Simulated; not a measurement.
# As₄Se₃ seen along its three axes

As₄Se₃ (space group Pnma, No. 62); a = 9.985 Å, b = 8.868 Å and c = 11.158 Å. The picture shows the structure after relaxing cell and atoms with PBE.

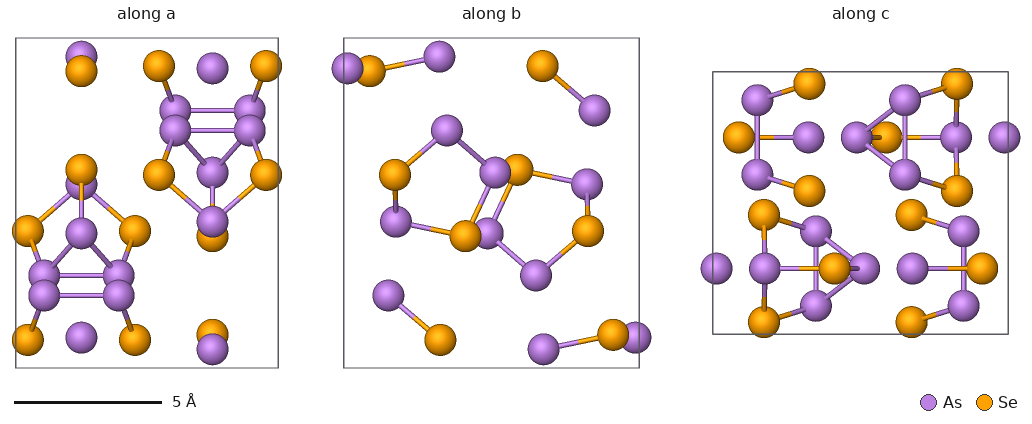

All three outlines are rectangles: b and c (8.87 by 11.16 Å) down a, a and c (9.98 by 11.16 Å) down b and a and b (9.98 by 8.87 Å) down c.

Atoms that lie behind one another merge in such a view: the 28 balls drawn show at 28 places down a, 20 places down b and 28 places down c.

The run says nothing on whether this crystal structure is the stable one.

Cost of the run (cell relaxation, PBE, As4Se3, 28 atoms, k-mesh 3×4×3, cutoff 420 eV): 5.4 min of wall time on 4 threads of AMD EPYC 9R45 (Zen 5), shared host.
